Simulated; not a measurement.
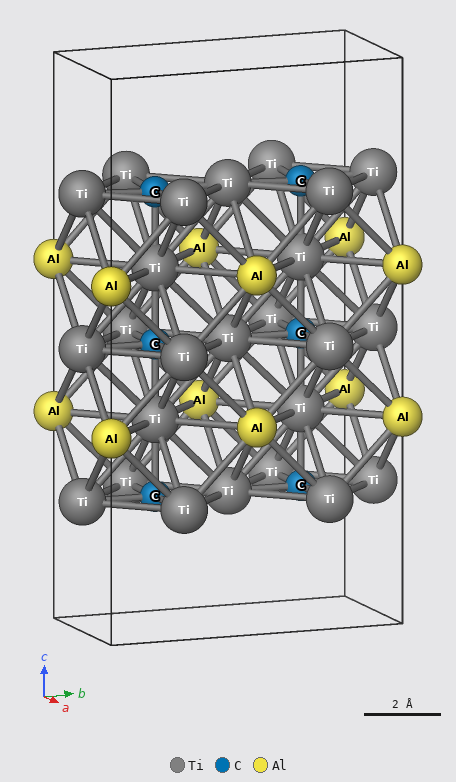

*The input geometry (ball-and-stick view of the 1 × 2 repeat of the cell, with the vacuum cut short, seen slightly off an axis).*

## Single-point calculation of Ti8Al2C3

System: Ti8Al2C3 (slab, 13 atoms in the cell).
Method: DFT PBEsol, scalar-relativistic, plane waves, PAW, no spin polarisation.

The structure derives from a Materials Project entry. It belongs to a series of runs on one base structure; here: the slab alone at its places under the adsorbate. Figures and captions count atoms from 1; the log counts them from 0 in places.

## Input file
```yaml
crystal:
  lattice:
    - [4.16993733, 0.0, 0.0]
    - [0.0, 4.16993733, 0.0]
    - [0.0, 0.0, 28.5198744038]
  atoms:
    - { symbol: Ti, position: [0.5, 0.0, 0.3155694121] }
    - { symbol: Ti, position: [0.0, 0.5, 0.3155694121] }
    - { symbol: C, position: [0.5, 0.5, 0.3155694121] }
    - { symbol: Ti, position: [0.5, 0.5, 0.388675225] }
    - { symbol: Al, position: [0.0, 0.0, 0.388675225] }
    - { symbol: Ti, position: [0.4996930552, -0.0002324091, 0.4607118055] }
    - { symbol: Ti, position: [-0.0002324091, 0.4996930552, 0.4607118055] }
    - { symbol: C, position: [0.4997369939, 0.4997369939, 0.4605013491] }
    - { symbol: Ti, position: [0.4993632715, 0.4993632715, 0.5329210817] }
    - { symbol: Al, position: [-0.0009163122, -0.0009163122, 0.5333035448] }
    - { symbol: Ti, position: [0.4981600524, -0.0014370158, 0.6082270689] }
    - { symbol: Ti, position: [-0.0014370158, 0.4981600524, 0.6082270689] }
    - { symbol: C, position: [0.498581757, 0.498581757, 0.6050944596] }
basis:
  ecutwfc: 420.0
  fft_grid_basis: typed
kpoints:
  mp_grid: { grid: [6, 6, 1] }
hamiltonian:
  xc: pbesol
  pseudopotentials: { kind: paw }
scf:
  occupations: { method: gaussian, width: 0.1 }
output:
  forces: true
  eigenvalues: true
  write_density: true
  volumetric_format: npy
efield:
  axis: 3
  dipole_correction: true
  ramp_width: 0.04
```

Run on 2 threads of Intel Xeon @ 2.50GHz (Skylake/Cascade Lake), 64 GiB of memory available, shared host.

Run as:
```bash
dft run input.yaml --threads 2 --pin off --max-ram 4423MiB --backend cpu --events-out ev --progress --plain --runs-dir out
```

## Output
```
Engine: dft, x86_64-unknown-linux-gnu
Pseudopotentials: kind: paw
Pseudopotential: Ti, paw, valence charge 12, recommended cutoff 420 eV (normal), Ti.paw
Pseudopotential: C, paw, valence charge 4, recommended cutoff 420 eV (normal), C.paw
Pseudopotential: Al, paw, valence charge 3, recommended cutoff 420 eV (normal), Al.paw
Functional definition: PBEsol
  exchange = pbesol_x
  correlation = pbesol_c
Crystal: 13 atoms, lattice volume = 495.914 Å³
Basis set: ecut = 420 eV, 9631 PW (Γ), exchange–correlation on 60×60×384 points (8 copies of the dense FFT grid, shifted against one another)
Bands: 70, of which v1, the nominal top of the filled ones, is band 57 counted from 1 (56 counted from 0)
Symmetry: 2 space group operations
Space group: Cm (ITA 8), of the structure as read, at distance tolerance 7.9e-5 Å
k-points: 13 of 36 (time reversal used)
Non-local potential: Ti, projectors of the file, l = 0: 3, l = 1: 2, l = 2: 3, l = 3: 1
Non-local potential: C, projectors of the file, l = 0: 2, l = 1: 2, l = 2: 1
Non-local potential: Al, projectors of the file, l = 0: 2, l = 1: 2, l = 2: 1
PAW form: soft (Blöchl's): semilocal exchange-correlation on the pseudo side does not see the compensation charge
PAW frozen core: Ti, regenerated for the run's functional, and the local potential with it (the file was generated under x = pbe(κ = 0.804, μ = 0.2195149727645171), c = pbe(β = 0.06672455060314922))
PAW frozen core: C, regenerated for the run's functional, and the local potential with it (the file was generated under x = pbe(κ = 0.804, μ = 0.2195149727645171), c = pbe(β = 0.06672455060314922))
PAW frozen core: Al, regenerated for the run's functional, and the local potential with it (the file was generated under x = pbe(κ = 0.804, μ = 0.2195149727645171), c = pbe(β = 0.06672455060314922))
PAW one-centre angular grid: Ti, 590 points (default); XC on 64 Gauss nodes
PAW one-centre angular grid: C, 110 points (default); XC on 64 Gauss nodes
PAW one-centre angular grid: Al, 110 points (default); XC on 64 Gauss nodes
Initial density: superposition of atomic densities (neutral atoms: chi_scale 0, normalization atom), corrected by the library's trained network
Initial wavefunctions: pseudopotential atomic-orbital guess
Functional: x = pbesol(κ = 0.804, μ = 0.12345679012345678), c = pbesol(β = 0.046)
SCF iter   1: F=—  HF=-21582.915955 eV  |F-HF|=—  |Δ(HF+E_count)|=         —  Δρ=9.69e-3  dr2=1.74e0  ethr=1.77e-3  p=-0.002 e·Å  D=-5.84e-4 V/Å  ΔV_dip=0.02 eV  dr2_dipole=3.68e-1  V_vac-E_F(+/−)=3.57/3.55 eV  ⟨swp⟩=7.9  Hψ=3926  notcnv=0
efield: sawtooth ramp at fractional position 0.9419 (placed from the atoms, in the widest stretch of the axis that holds none; the zero of the levels goes with the place), width 0.0400; the density the first Hamiltonian is built on has a dipole p = -0.002 e·Å; the dipole correction subtracts the counter field D = -5.84e-4 V/Å, which shifts the + side's vacuum level by +0.02 eV against the − side's; the planar-averaged density in the ramp window peaks in size at 5.0e-6 e/Å³
preconditioner: auto → LDOS  [metal: Δε(μ)=0.030 eV  Ē_g=4.227 eV  σ=0.100 eV  W_gap=0.17  n_scr=74 (ndim 8)  ℏωp=11.8 eV  f_vac=0.568  D(μ)=11.29/eV (n_scr^D=70)  β→1.0]
SCF iter   2: F=—  HF=-21582.826800 eV  |F-HF|=—  |Δ(HF+E_count)|=   8.92e-2  Δρ=5.43e-3  dr2=2.39e-1  ethr=1.52e-3  p=0.021 e·Å  D=7.77e-3 V/Å  ΔV_dip=-0.22 eV  dr2_dipole=3.11e-3  V_vac-E_F(+/−)=3.70/3.92 eV  ⟨swp⟩=2.7  Hψ=1532  notcnv=0  defer=32
SCF iter   3: F=—  HF=-21582.790582 eV  |F-HF|=—  |Δ(HF+E_count)|=   3.62e-2  Δρ=1.49e-3  dr2=1.92e-2  ethr=2.09e-4  p=0.014 e·Å  D=4.97e-3 V/Å  ΔV_dip=-0.14 eV  dr2_dipole=4.77e-4  V_vac-E_F(+/−)=3.65/3.80 eV  ⟨swp⟩=2.1  Hψ=1339  notcnv=0  defer=32
SCF iter   4: F=—  HF=-21582.788157 eV  |F-HF|=—  |Δ(HF+E_count)|=   2.42e-3  Δρ=3.86e-4  dr2=1.08e-3  ethr=1.69e-5  p=0.014 e·Å  D=5.14e-3 V/Å  ΔV_dip=-0.15 eV  dr2_dipole=1.86e-6  V_vac-E_F(+/−)=3.66/3.81 eV  ⟨swp⟩=2.0  Hψ=1219  notcnv=0  defer=32
SCF iter   5: F=—  HF=-21582.788154 eV  |F-HF|=—  |Δ(HF+E_count)|=   3.40e-6  Δρ=1.35e-4  dr2=1.08e-4  ethr=9.48e-7  p=0.014 e·Å  D=5.14e-3 V/Å  ΔV_dip=-0.15 eV  dr2_dipole=2.62e-6  V_vac-E_F(+/−)=3.67/3.81 eV  ⟨swp⟩=2.0  Hψ=1225  notcnv=0  defer=32
SCF iter   6: F=—  HF=-21582.788199 eV  |F-HF|=—  |Δ(HF+E_count)|=   4.55e-5  Δρ=4.76e-5  dr2=1.74e-5  ethr=9.48e-8  p=0.014 e·Å  D=5.11e-3 V/Å  ΔV_dip=-0.15 eV  dr2_dipole=4.97e-7  V_vac-E_F(+/−)=3.67/3.81 eV  ⟨swp⟩=2.2  Hψ=1224  notcnv=0  defer=32
SCF iter   7: F=—  HF=-21582.788253 eV  |F-HF|=—  |Δ(HF+E_count)|=   5.32e-5  Δρ=1.04e-5  dr2=1.05e-6  ethr=1.53e-8  p=0.014 e·Å  D=5.10e-3 V/Å  ΔV_dip=-0.15 eV  dr2_dipole=2.66e-8  V_vac-E_F(+/−)=3.67/3.81 eV  ⟨swp⟩=2.1  Hψ=1252  notcnv=0  defer=32
SCF iter   8: F=—  HF=-21582.788253 eV  |F-HF|=—  |Δ(HF+E_count)|=   8.92e-7  Δρ=2.99e-6  dr2=1.04e-7  ethr=8.77e-11  p=0.014 e·Å  D=5.11e-3 V/Å  ΔV_dip=-0.15 eV  dr2_dipole=7.73e-10  V_vac-E_F(+/−)=3.67/3.81 eV  ⟨swp⟩=14.6  Hψ=4359  notcnv=0
SCF iter   9: F=-21582.788254 eV  HF=-21582.788254 eV  |F-HF|=1.19e-8  |Δ(HF+E_count)|=   1.09e-7  Δρ=1.25e-6  dr2=1.16e-8  ethr=8.77e-11  p=0.014 e·Å  D=5.12e-3 V/Å  ΔV_dip=-0.15 eV  dr2_dipole=5.82e-10  V_vac-E_F(+/−)=3.67/3.81 eV  ⟨swp⟩=5.2  Hψ=2878  notcnv=0
SCF 1 converged in 9 iterations: F = -21582.788254 eV  dr2 = 1.16e-8
  greatest PAW one-centre occupation: 0.999 electrons in one spin orbital (limit 2), on the Ti atom at site 3 (counted from 0), in its partial waves of l = 0
SCF converged after 9 iterations
Free energy (F): -21582.788254 eV
Harris-Foulkes:  -21582.788254 eV  (|F-HF|=1.19e-8)
Internal energy: -21582.724190 eV  (E = F + TS)
E sigma→0 (E₀):  -21582.756222 eV
Entropy (-TS):   -0.064064 eV (-4.928 meV/atom)
Fermi energy:    2.378100 eV
Dipole field:    D = 0.005138 V/Å  (p = 0.014081 e·Å, saw-weighted, corrected)
Work function:   Φ+ = 3.6663 eV   Φ− = 3.8128 eV
Levels:          The Fermi level and band energies are counted from a zero that moves with the ramp; work functions are not
--- Per-component energies (eV) ---
  E_band       = -2402.289013
  E_kinetic    = 2485.916684
  E_local      = -131637.870122  (includes V_loc(G=0)·N_el)
  E_nonlocal   = 172.706654
  E_hartree    = 64585.314238
  E_xc         = -994.590832
  E_vxc        = -1207.115262  (∫ρ·V_xc dr)
  E_paw        = -9372.534057  (= ΣΔE_a)
  E_vpaw       = -1386.563313  (= ΣTr[D̂ρ^β])
  E_aug_tail   = 0.000919  (compensation charges beyond the density's cutoff)
  E_efield     = 0.000036  (sawtooth field / dipole correction)
  E_vefield    = 0.011568  (∫n·V_field dr)
  E_ewald      = 53177.115637
  E_core_change = 1.216654  (= ΣΔE_core)
  E_smearing   = -0.064064  (= −TS)
  E_closure    = -0.000000  (closes the sum)
  Σ components = -21582.788254   (vs F -21582.788254, Δ=0.00e0)
--- Forces (eV/Å), atoms counted from 1 ---
  atom   1  Ti     0.00021456    -0.00016354     0.94198273
  atom   2  Ti    -0.00016354     0.00021456     0.94198273
  atom   3  C      0.00004578     0.00004578    -1.54950588
  atom   4  Ti    -0.00263249    -0.00263249     0.02073326
  atom   5  Al    -0.00259288    -0.00259288    -0.37080370
  atom   6  Ti     0.00153377    -0.00472969     0.03013983
  atom   7  Ti    -0.00472969     0.00153377     0.03013983
  atom   8  C     -0.00046847    -0.00046847     0.15383557
  atom   9  Ti    -0.00611632    -0.00611632    -0.19691385
  atom  10  Al     0.00271704     0.00271704     0.34641793
  atom  11  Ti     0.01319712     0.00268697    -1.00849278
  atom  12  Ti     0.00268697     0.01319712    -1.00849278
  atom  13  C     -0.00369755    -0.00369755     1.66911908
  max |Σ_I F_I| component: 1.42e-4 eV/Å
--- Band table (eV; the first three rows and the last of 13) ---
  k-point 0: bands = ["-54.5956", "-54.5206", "-54.4934", "-54.4170", "-54.2945", "-54.2544", "-54.1736", "-54.1169", "-31.1203", "-31.0344", "-31.0344", "-31.0267", "-31.0248", "-30.9411", "-30.9411", "-30.9211", "-30.7903", "-30.7903", "-30.7886", "-30.7313", "-30.7313", "-30.6665", "-30.6665", "-30.6563", "-30.6242", "-30.6242", "-30.5741", "-30.5741", "-30.5421", "-30.4757", "-30.3810", "-30.3810", "-9.1922", "-8.5708", "-8.3333", "-4.3417", "-3.9632", "-1.1244", "-1.0322", "-0.1466", "-0.1466", "-0.1328", "0.2440", "0.2612", "0.2615", "0.6037", "0.6037", "0.6378", "0.7811", "0.8497", "0.8977", "0.8977", "0.9708", "1.2103", "1.3634", "1.3715", "2.1166", "2.1166", "2.2862", "2.2862", "2.4476", "2.6858", "3.2366", "3.5648", "3.6186", "3.7699", "3.7699", "3.8346", "3.8347", "3.9097"]
  k-point 1: bands = ["-54.5905", "-54.5255", "-54.4882", "-54.4219", "-54.2929", "-54.2534", "-54.1715", "-54.1219", "-31.1152", "-31.0363", "-31.0204", "-31.0172", "-31.0154", "-30.9384", "-30.9223", "-30.9189", "-30.7953", "-30.7841", "-30.7824", "-30.7466", "-30.7445", "-30.6834", "-30.6754", "-30.6702", "-30.6306", "-30.6171", "-30.5813", "-30.5751", "-30.5286", "-30.4713", "-30.3983", "-30.3919", "-9.0123", "-8.3906", "-8.1501", "-4.1736", "-3.7902", "-1.3558", "-1.1649", "-0.5733", "-0.3735", "-0.3407", "-0.1883", "0.0964", "0.1839", "0.2549", "0.4017", "0.4424", "0.7923", "0.8592", "0.8822", "0.9727", "0.9775", "1.3294", "1.5761", "1.5940", "1.8247", "1.9425", "2.3295", "2.4456", "2.5728", "2.7717", "2.9987", "3.3898", "3.5406", "3.6975", "3.7008", "3.7503", "3.9694", "3.9714"]
  k-point 2: bands = ["-54.5765", "-54.5390", "-54.4739", "-54.4356", "-54.2899", "-54.2511", "-54.1645", "-54.1349", "-31.1002", "-31.0541", "-31.0058", "-30.9805", "-30.9649", "-30.9565", "-30.8888", "-30.8725", "-30.8306", "-30.8093", "-30.7751", "-30.7517", "-30.7440", "-30.7273", "-30.7083", "-30.6837", "-30.6404", "-30.6371", "-30.5698", "-30.5678", "-30.5066", "-30.4720", "-30.4406", "-30.4111", "-8.5974", "-7.9732", "-7.7225", "-3.8393", "-3.3696", "-1.9911", "-1.9308", "-1.4038", "-0.9952", "-0.6238", "-0.3887", "-0.1557", "-0.0571", "0.0206", "0.0686", "0.1134", "0.1182", "0.7020", "0.8330", "0.8970", "1.4005", "1.5954", "1.6434", "1.9718", "2.0829", "2.2419", "2.6451", "2.6914", "2.7620", "2.7775", "2.9087", "3.1155", "3.1701", "3.3684", "3.4716", "3.7074", "3.9902", "4.0112"]
  k-point 12: bands = ["-54.5570", "-54.5570", "-54.4535", "-54.4535", "-54.2858", "-54.2471", "-54.1547", "-54.1547", "-31.1740", "-31.0904", "-31.0758", "-31.0758", "-31.0307", "-30.9800", "-30.9800", "-30.9408", "-30.9250", "-30.7536", "-30.7536", "-30.7439", "-30.6906", "-30.6853", "-30.6550", "-30.6550", "-30.6268", "-30.5997", "-30.5752", "-30.4801", "-30.4801", "-30.4566", "-30.3887", "-30.3228", "-7.4879", "-6.8311", "-6.5159", "-2.8437", "-2.8437", "-2.7014", "-2.6454", "-2.4164", "-2.4164", "-2.3183", "-2.3183", "-2.2319", "-1.1191", "-0.7009", "0.2131", "0.2131", "0.5728", "0.5728", "0.8254", "0.8682", "2.4144", "2.4850", "2.4852", "2.5071", "2.5668", "2.5668", "2.5720", "2.7779", "2.7779", "2.8348", "2.8348", "2.8778", "2.8778", "2.9321", "3.0410", "3.3239", "4.1418", "4.2108"]
```

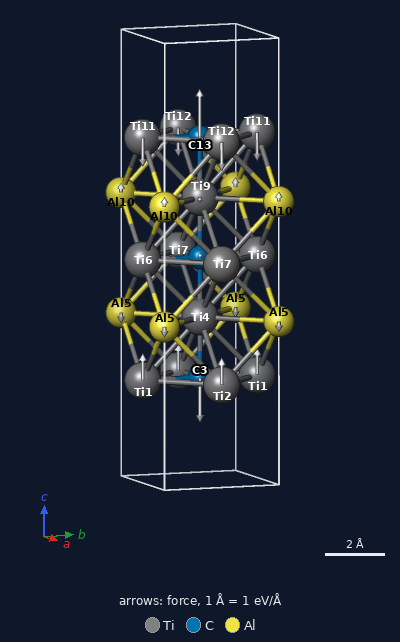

*Forces on the atoms as white arrows (ball-and-stick view of the cell of the calculation, with the vacuum cut short, seen slightly off an axis; atoms are numbered from 1 in the order of the input); the smallest are left out.*

The largest act on C13 (1.67 eV/Å); C3 (1.55 eV/Å); Ti11, Ti12 (1.01 eV/Å); Ti1, Ti2 (0.94 eV/Å). The geometry is not a stationary point of this energy.

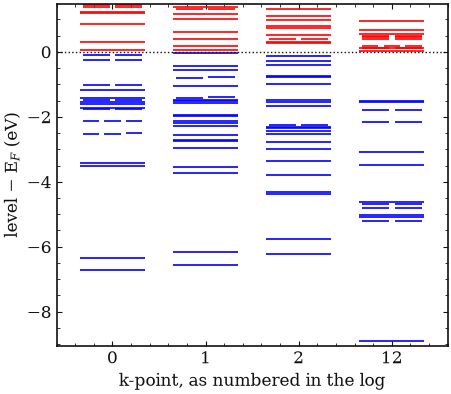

*Kohn–Sham levels near the Fermi level (dotted) at the few k-points that the log prints; levels within 0.02 eV of each other stand side by side.*

The system is metallic on the full mesh.

## Key numbers

- outcome: converged
- electrons treated: 114
- free energy: −21582.7883 eV
- work function, top face: 3.67 eV
- work function, bottom face: 3.81 eV
- Fermi energy: 2.378 eV
- gap on the k-point mesh: none (metallic)
- work function (upper face): 3.67 eV
- largest force (length of the vector): 1.669 eV/Å
- wall time: 21 s (CPU time 41 s)
- peak memory: 0.98 GiB
